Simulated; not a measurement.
# ZnAs2: further runs on the relaxed cell, part 2 of 3

This session takes ZnAs2 and sets out to locate the band edges and the effective masses and see how the gap depends on the functional.

DFT PBE, scalar-relativistic, plane waves, PAW. Steps at another level of theory say so in their titles or inputs.

## Step 4: The same geometry with r2SCAN

File input.yaml:

```yaml
crystal:
  lattice:
    - [9.3882027996, 0.0, -0.0243338203]
    - [0.0, 7.7851053961, 0.0]
    - [-1.7427140854, 0.0, 7.9412248963]
  atoms:
    - { symbol: Zn, position: [0.3886108018, 0.1004137045, 0.2231617685] }
    - { symbol: Zn, position: [0.6113891982, 0.6004137045, 0.2768382315] }
    - { symbol: Zn, position: [0.6113891982, 0.8995862955, 0.7768382315] }
    - { symbol: Zn, position: [0.3886108018, 0.3995862955, 0.7231617685] }
    - { symbol: Zn, position: [0.0805460475, 0.7490400302, 0.3944146863] }
    - { symbol: Zn, position: [0.9194539525, 0.2490400302, 0.1055853137] }
    - { symbol: Zn, position: [0.9194539525, 0.2509599698, 0.6055853137] }
    - { symbol: Zn, position: [0.0805460475, 0.7509599698, 0.8944146863] }
    - { symbol: As, position: [0.2432962292, 0.4917755081, 0.4364580602] }
    - { symbol: As, position: [0.7567037708, 0.9917755081, 0.0635419398] }
    - { symbol: As, position: [0.7567037708, 0.5082244919, 0.5635419398] }
    - { symbol: As, position: [0.2432962292, 0.0082244919, 0.9364580602] }
    - { symbol: As, position: [0.3849849945, 0.4241074986, 0.2196264883] }
    - { symbol: As, position: [0.6150150055, 0.9241074986, 0.2803735117] }
    - { symbol: As, position: [0.6150150055, 0.5758925014, 0.7803735117] }
    - { symbol: As, position: [0.3849849945, 0.0758925014, 0.7196264883] }
    - { symbol: As, position: [0.0673483373, 0.2553685851, 0.3924136867] }
    - { symbol: As, position: [0.9326516627, 0.7553685851, 0.1075863133] }
    - { symbol: As, position: [0.9326516627, 0.7446314149, 0.6075863133] }
    - { symbol: As, position: [0.0673483373, 0.2446314149, 0.8924136867] }
    - { symbol: As, position: [0.2379260295, 0.0123067766, 0.4330369146] }
    - { symbol: As, position: [0.7620739705, 0.5123067766, 0.0669630854] }
    - { symbol: As, position: [0.7620739705, 0.9876932234, 0.5669630854] }
    - { symbol: As, position: [0.2379260295, 0.4876932234, 0.9330369146] }
basis:
  ecutwfc: 500
kpoints:
  mp_grid: { grid: [4, 6, 6] }
  band_path:
    path:
      - [0.0, 0.0, 0.0]
      - [0.0, 0.5, 0.0]
      - [0.0, 0.5, 0.5]
      - [0.0, 0.0, 0.5]
      - [0.0, 0.0, 0.0]
      - [-0.5, 0.0, 0.5]
      - [-0.5, 0.5, 0.5]
      - [0.0, 0.5, 0.0]
      - [-0.5, 0.5, 0.0]
      - [-0.5, 0.0, 0.0]
      - [0.0, 0.0, 0.0]
    npoints: 10
hamiltonian:
  xc: r2scan
scf:
  occupations: { method: gaussian, width: 0.01 }
  n_extra_bands: 60
output:
  forces: true
  stress: true
  eigenvalues: true
  populations: true
  dos: { projected: true, de: 0.02, nscf_kmesh: { grid: [6, 9, 9] } }
  bader: false
  write_density: true
  write_potential: true
  elf: true
  volumetric_format: npy
```

Run with:

```sh
$ dft run input.yaml --threads 8 --pin off --max-ram 22528MiB --backend cpu --events-out ev --progress --plain --runs-dir out
```

The log of the run:

```text
Warning: RAYON_NUM_THREADS=8 ignored (pool sized by the plan → 8); use --threads N
scf.n_extra_bands = 60 over 168 filled bands (N_el = 336.0): the run solves 228 bands
Engine: dft, x86_64-unknown-linux-gnu
Pseudopotentials: kind: paw
Pseudopotential: Zn, paw, valence charge 12, recommended cutoff 500 eV (meta_gga), Zn.paw
Pseudopotential: As, paw, valence charge 15, recommended cutoff 500 eV (meta_gga), As.paw
Functional definition: r2SCAN
  parameter k0 = 0.174
  parameter k1 = 0.065
  parameter a1 = 4.9479
  exchange = r2scan_x(k0 = k0, k1 = k1, a1 = a1)
  correlation = r2scan_c
Crystal: 24 atoms, lattice volume = 580.079 Å³
Basis set: ecut = 500 eV, 14705 PW (Γ), exchange–correlation on 288×240×240 points (64 copies of the dense FFT grid, shifted against one another)
Bands: 228, of which v1, the nominal top of the filled ones, is band 168 counted from 1 (167 counted from 0)
Symmetry: 4 space group operations
Space group: P21/c (ITA 14), of the structure as read, at distance tolerance 8.3e-5 Å
k-points: 56 of 144
Non-local potential: Zn, projectors of the file, l = 0: 2, l = 1: 2, l = 2: 3, l = 3: 1
Non-local potential: As, projectors of the file, l = 0: 2, l = 1: 2, l = 2: 3, l = 3: 1
PAW form: soft (Blöchl's): semilocal exchange-correlation on the pseudo side does not see the compensation charge
PAW frozen core: Zn, regenerated for the run's functional (the file was generated under x = pbe(κ = 0.804, μ = 0.2195149727645171), c = pbe(β = 0.06672455060314922))
PAW frozen core: As, regenerated for the run's functional (the file was generated under x = pbe(κ = 0.804, μ = 0.2195149727645171), c = pbe(β = 0.06672455060314922))
PAW one-centre angular grid: Zn, 590 points (default); XC on 261 of its mesh's 2673 points in the sphere
PAW one-centre angular grid: As, 590 points (default); XC on 160 Gauss nodes
Initial density: superposition of atomic densities (neutral atoms: chi_scale 0, normalization atom), corrected by the library's trained network
Initial wavefunctions: pseudopotential atomic-orbital guess
Functional: x = r2scan, c = r2scan; τ floored in thin density (d = 2e-4 eV/Å³)
SCF iter   1: F=—  HF=-104443.869987 eV  |F-HF|=—  |Δ(HF+E_count)|=         —  Δρ=1.10e-2  dr2=3.75e-1  dr2_τ=4.23e-2  ethr=1.77e-3  ⟨swp⟩=6.0  Hψ=51601  notcnv=0  defer=606
preconditioner: auto → Resta (q_TF=auto, 2.491 Å⁻¹)  ε∞=3.7  [insulator: Δε(μ)=0.481 eV  Ē_g=12.435 eV  σ=0.010 eV  W_gap=1.00  n_scr=152 (ndim 8)  ℏωp=20.5 eV  f_vac=0.127  D(μ)=0.00/eV (n_scr^D=0)  ε∞_Penn≈3.7]
SCF iter   2: F=—  HF=-104443.871824 eV  |F-HF|=—  |Δ(HF+E_count)|=   1.84e-3  Δρ=1.94e-3  dr2=1.96e-2  dr2_τ=1.50e-3  ethr=1.12e-4  ⟨swp⟩=3.0  Hψ=24468  notcnv=0  defer=3028
SCF iter   3: F=—  HF=-104443.857282 eV  |F-HF|=—  |Δ(HF+E_count)|=   1.45e-2  Δρ=2.36e-3  dr2=1.85e-2  dr2_τ=7.98e-5  ethr=5.82e-6  ⟨swp⟩=2.0  Hψ=14512  notcnv=0  defer=3028
SCF iter   4: F=—  HF=-104443.856720 eV  |F-HF|=—  |Δ(HF+E_count)|=   5.62e-4  Δρ=6.21e-4  dr2=1.95e-3  dr2_τ=2.38e-5  ethr=5.49e-6  ⟨swp⟩=2.0  Hψ=14104  notcnv=0  defer=3028
SCF iter   5: F=—  HF=-104443.856469 eV  |F-HF|=—  |Δ(HF+E_count)|=   2.51e-4  Δρ=1.80e-4  dr2=2.04e-4  dr2_τ=2.51e-6  ethr=5.82e-7  ⟨swp⟩=2.0  Hψ=19480  notcnv=0  defer=3028
SCF iter   6: F=—  HF=-104443.856614 eV  |F-HF|=—  |Δ(HF+E_count)|=   1.45e-4  Δρ=8.89e-5  dr2=4.42e-5  dr2_τ=3.43e-7  ethr=6.08e-8  ⟨swp⟩=2.0  Hψ=14568  notcnv=0  defer=3028
SCF iter   7: F=—  HF=-104443.856609 eV  |F-HF|=—  |Δ(HF+E_count)|=   4.30e-6  Δρ=4.62e-5  dr2=9.52e-6  dr2_τ=9.90e-8  ethr=1.32e-8  ⟨swp⟩=2.0  Hψ=14306  notcnv=0  defer=3028
SCF iter   8: F=—  HF=-104443.856608 eV  |F-HF|=—  |Δ(HF+E_count)|=   1.28e-6  Δρ=1.16e-5  dr2=6.73e-7  dr2_τ=5.92e-9  ethr=2.83e-9  ⟨swp⟩=2.0  Hψ=14074  notcnv=0  defer=3028
SCF iter   9: F=—  HF=-104443.856609 eV  |F-HF|=—  |Δ(HF+E_count)|=   9.55e-7  Δρ=4.12e-6  dr2=1.52e-7  dr2_τ=1.91e-9  ethr=2.00e-10  ⟨swp⟩=2.0  Hψ=19148  notcnv=0  defer=3028
SCF iter  10: F=-104443.856609 eV  HF=-104443.856609 eV  |F-HF|=7.22e-9  |Δ(HF+E_count)|=   9.08e-9  Δρ=1.56e-6  dr2=2.09e-8  dr2_τ=2.89e-10  ethr=2.98e-11  ⟨swp⟩=13.6  Hψ=98555  notcnv=0
SCF 1 converged in 10 iterations: F = -104443.856609 eV  dr2 = 2.09e-8
NSCF: frozen V_eff on 101 k-points
NSCF: frozen V_eff on 140 k-points
SCF converged after 10 iterations
Free energy (F): -104443.856609 eV
Harris-Foulkes:  -104443.856609 eV  (|F-HF|=7.22e-9)
Internal energy: -104443.856609 eV  (E = F + TS)
E sigma→0 (E₀):  -104443.856609 eV
Fermi energy:    7.453392 eV
--- Per-component energies (eV) ---
  E_band       = -4507.958813
  E_kinetic    = 2678.481741
  E_local      = -47786.318684  (includes V_loc(G=0)·N_el)
  E_nonlocal   = -5790.631946
  E_hartree    = 23904.751914
  E_xc         = -2172.569650
  E_vxc        = -1772.322689  (∫ρ·V_xc dr)
  E_paw        = -44351.456982  (= ΣΔE_a)
  E_vpaw       = 257.914589  (= ΣTr[D̂ρ^β])
  E_aug_tail   = -0.000532  (compensation charges beyond the density's cutoff)
  E_vtau       = 95.414345  (kinetic-family band-sum trace: ∫τ·v_τ [+ j·A + Jᵃ·Aᵃ] dr)
  E_ewald      = -30901.332996
  E_core_change = -24.779474  (= ΣΔE_core)
  E_smearing   = -0.000000  (= −TS)
  E_closure    = -0.000000  (closes the sum)
  Σ components = -104443.856609   (vs F -104443.856609, Δ=0.00e0)
--- Forces (eV/Å), atoms counted from 1 ---
  atom   1  Zn    -0.01691860    -0.01448335    -0.00326915
  atom   2  Zn     0.01691860    -0.01448335     0.00326915
  atom   3  Zn     0.01691860     0.01448335     0.00326915
  atom   4  Zn    -0.01691860     0.01448335    -0.00326915
  atom   5  Zn    -0.01112768     0.00487434    -0.00209459
  atom   6  Zn     0.01112768     0.00487434     0.00209459
  atom   7  Zn     0.01112768    -0.00487434     0.00209459
  atom   8  Zn    -0.01112768    -0.00487434    -0.00209459
  atom   9  As    -0.03812295    -0.13228643    -0.08640287
  atom  10  As     0.03812295    -0.13228643     0.08640287
  atom  11  As     0.03812295     0.13228643     0.08640287
  atom  12  As    -0.03812295     0.13228643    -0.08640287
  atom  13  As    -0.09227913     0.04538378    -0.02114076
  atom  14  As     0.09227913     0.04538378     0.02114076
  atom  15  As     0.09227913    -0.04538378     0.02114076
  atom  16  As    -0.09227913    -0.04538378    -0.02114076
  atom  17  As     0.11249315    -0.00283161     0.02472535
  atom  18  As    -0.11249315    -0.00283161    -0.02472535
  atom  19  As    -0.11249315     0.00283161    -0.02472535
  atom  20  As     0.11249315     0.00283161     0.02472535
  atom  21  As    -0.05728179     0.13077463     0.06671169
  atom  22  As     0.05728179     0.13077463    -0.06671169
  atom  23  As     0.05728179    -0.13077463    -0.06671169
  atom  24  As    -0.05728179    -0.13077463     0.06671169
  max |Σ_I F_I| component: 5.55e-17 eV/Å
--- Stress (GPa, compression-positive) ---
       -2.319569      -0.000000       0.021051
       -0.000000      -2.237831      -0.000000
        0.021051      -0.000000      -2.383524
  P = ⅓ Tr σ = -2.3136 GPa (-23.136 kbar)
--- Band table (eV; the first three rows and the last of 56) ---
  k-point 0: bands = ["-29.2936", "-29.2934", "-29.2910", "-29.2907", "-29.2675", "-29.2674", "-29.2654", "-29.2652", "-29.2306", "-29.2304", "-29.2246", "-29.2246", "-29.2117", "-29.2117", "-29.2052", "-29.2051", "-29.1979", "-29.1978", "-29.1894", "-29.1894", "-29.1802", "-29.1802", "-29.1694", "-29.1691", "-29.1526", "-29.1526", "-29.1517", "-29.1516", "-29.1288", "-29.1286", "-29.1270", "-29.1268", "-29.1253", "-29.1253", "-29.1217", "-29.1214", "-29.1160", "-29.1158", "-29.1076", "-29.1075", "-29.1014", "-29.1014", "-29.0999", "-29.0999", "-29.0920", "-29.0919", "-29.0901", "-29.0901", "-29.0808", "-29.0806", "-29.0770", "-29.0770", "-29.0680", "-29.0680", "-29.0680", "-29.0679", "-29.0564", "-29.0560", "-29.0557", "-29.0556", "-29.0460", "-29.0457", "-29.0456", "-29.0456", "-29.0194", "-29.0190", "-29.0190", "-29.0189", "-28.9797", "-28.9796", "-28.9795", "-28.9794", "-28.9522", "-28.9522", "-28.9518", "-28.9518", "-28.9257", "-28.9257", "-28.9246", "-28.9246", "-6.7359", "-6.3000", "-5.7142", "-5.6959", "-5.5545", "-5.4046", "-4.4359", "-4.1386", "-3.9905", "-3.9375", "-3.0078", "-2.6396", "-2.5311", "-2.4728", "-2.3453", "-1.6554", "-0.1073", "-0.0536", "-0.0519", "-0.0388", "-0.0225", "-0.0171", "-0.0117", "-0.0073", "-0.0061", "0.0090", "0.0103", "0.0107", "0.0509", "0.0519", "0.0572", "0.0577", "0.0803", "0.0820", "0.0861", "0.1055", "0.1159", "0.1277", "0.1370", "0.1384", "0.1457", "0.1509", "0.1537", "0.1722", "0.1734", "0.1757", "0.1883", "0.1977", "0.1986", "0.2184", "0.2396", "0.2638", "0.3018", "0.3493", "0.3706", "0.7060", "1.3401", "1.5012", "1.6539", "1.8978", "1.9769", "2.2645", "3.0125", "3.2655", "3.4158", "3.4933", "3.6075", "3.6704", "3.9202", "3.9318", "4.4332", "4.5929", "4.6157", "4.7644", "4.8215", "4.8434", "5.0764", "5.2786", "5.6205", "5.7227", "5.8681", "6.0459", "6.0684", "6.1124", "6.1431", "6.7340", "6.7467", "7.2223", "7.6845", "8.2918", "8.4908", "8.7449", "9.1520", "9.3208", "9.3254", "9.5820", "9.6532", "9.8191", "9.8962", "9.9343", "9.9854", "10.1796", "10.5206", "10.7515", "10.7890", "11.2604", "11.2728", "11.4101", "11.5248", "11.6379", "11.6999", "11.8869", "12.0505", "12.2743", "12.3845", "12.4095", "12.6015", "12.8424", "13.2496", "13.3690", "13.5493", "13.7939", "14.0697", "14.0747", "14.1096", "14.3812", "14.4638", "14.7037", "15.0178", "15.1813", "15.2774", "15.3486", "15.3640", "15.6450", "15.7791", "16.1841", "16.2749", "16.5479", "16.5732", "16.7520", "16.8929", "16.9396", "17.2665", "17.3175", "17.3660", "17.6943", "17.7365", "17.7581"]
[... 3 lines left out ...]
--- Löwdin populations: 24 sites ---
  site symbol       q [e]
     0     Zn     10.7877
     1     Zn     10.7877
     2     Zn     10.7877
     3     Zn     10.7877
     4     Zn     10.7602
     5     Zn     10.7602
     6     Zn     10.7602
     7     Zn     10.7602
     8     As     15.4822
     9     As     15.4822
    10     As     15.4822
    11     As     15.4822
    12     As     15.4774
    13     As     15.4774
    14     As     15.4774
    15     As     15.4774
    16     As     15.5090
    17     As     15.5090
    18     As     15.5090
    19     As     15.5090
    20     As     15.4773
    21     As     15.4773
    22     As     15.4773
    23     As     15.4773
  spilling = 0.006026 (of n_electrons = 336.000000)
```

Run time: 17 min. Hardware: 8 threads of Intel Xeon at 2.50GHz (Skylake/Cascade Lake), shared host; peak memory 17 GiB.

By site:

| atom | Löwdin electrons |
| --- | --- |
| Zn1 | 10.79 |
| Zn2 | 10.79 |
| Zn3 | 10.79 |
| Zn4 | 10.79 |
| Zn5 | 10.76 |
| Zn6 | 10.76 |
| Zn7 | 10.76 |
| Zn8 | 10.76 |
| As9 | 15.48 |
| As10 | 15.48 |
| As11 | 15.48 |
| As12 | 15.48 |
| As13 | 15.48 |
| As14 | 15.48 |
| As15 | 15.48 |
| As16 | 15.48 |
| As17 | 15.51 |
| As18 | 15.51 |
| As19 | 15.51 |
| As20 | 15.51 |
| As21 | 15.48 |
| As22 | 15.48 |
| As23 | 15.48 |
| As24 | 15.48 |

The Löwdin counts miss 2.02 of the 336 electrons, which the atomic orbitals do not span, so they are no charges.

bands.tsv at the labelled points (eV, zero at the valence-band top; the bands nearest the gap):

```
point  band 165  band 166  band 167  band 168  band 169  band 170  band 171  band 172
    Γ     -1.08     -0.49     -0.48      0.00      0.46      1.07      1.27      1.52
    Z     -0.74     -0.74     -0.09     -0.09      0.97      0.97      1.15      1.15
    D     -1.31     -1.31     -1.02     -1.02      1.62      1.62      1.66      1.66
    B     -1.14     -1.14     -0.94     -0.94      1.49      1.49      1.95      1.95
    Γ     -1.08     -0.49     -0.48      0.00      0.46      1.07      1.27      1.52
    A     -1.00     -1.00     -0.71     -0.71      1.18      1.18      1.63      1.63
    E     -1.12     -1.12     -0.90     -0.90      1.86      1.86      2.01      2.01
    Z     -0.74     -0.74     -0.09     -0.09      0.97      0.97      1.15      1.15
   C2     -1.08     -1.08     -0.33     -0.33      0.79      0.79      1.66      1.66
   Y2     -0.90     -0.79     -0.37     -0.37      0.60      1.01      1.12      1.24
    Γ     -1.08     -0.49     -0.48      0.00      0.46      1.07      1.27      1.52
```

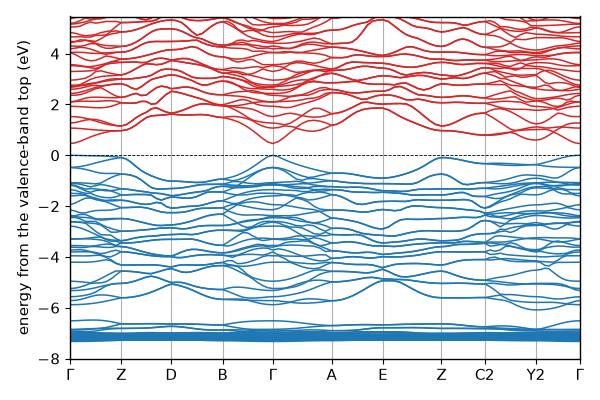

Bands along the path; filled bands blue, empty bands red. Deeper bands lie below the window drawn.

Counts of states by energy window (eV from the valence-band top), total and by projection:

```
from  to  total  Zn 4s  Zn 3d  As 4p
  -8  -7  65.21   0.16  62.68   2.19
  -7  -6  14.82   0.12  13.25   0.57
  -6  -5   6.90   1.58   0.36   4.70
  -5  -4  10.27   1.47   0.37   7.98
  -4  -3  13.78   0.66   0.46  11.73
  -3  -2  12.47   0.50   0.39  10.40
  -2  -1  15.44   0.25   0.43  13.55
  -1   0   5.09   0.05   0.15   4.48
   0   1   0.61   0.02   0.00   0.42
   1   2   7.74   0.42   0.05   5.32
   2   3  13.32   1.10   0.06   8.83
   3   4  13.96   1.84   0.05   8.38
   4   5  11.97   2.00   0.03   4.46
   5   6  12.86   1.17   0.02   2.13
```

Below -8 eV lie 192 or so more states.

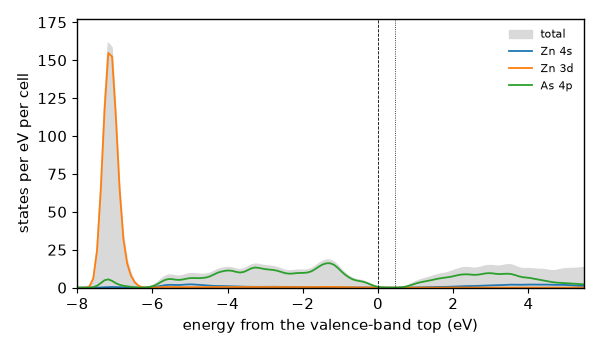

Total and projected density of states, smoothed over about 0.40 eV. The dotted line marks the lowest empty level found on the path.

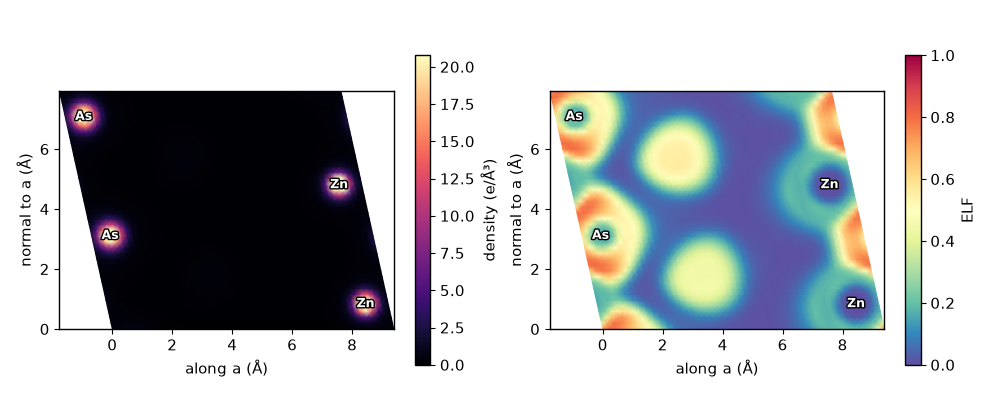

Density (left) and ELF (right) in a lattice plane of the grid's cell (edges 9.39 and 8.13 Å, at 0.245 of the third edge), which holds Zn and As. Only atoms in the plane are labelled; the density scale stops at 20.78 e/Å³. Both are smooth fields of the valence electrons: close to the nuclei they are not physical.

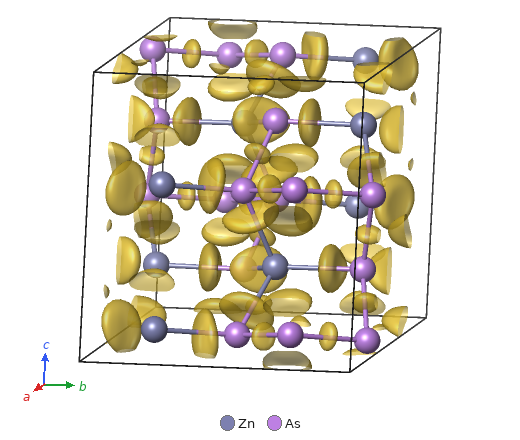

Surface of ELF = 0.72, drawn in one cell.

Outside the cores ELF peaks at 0.81 on the As–Zn line, 1.0 Å from As; 0.78 on the As–As line, 1.2 Å from As.

[end of part 2 of 3]
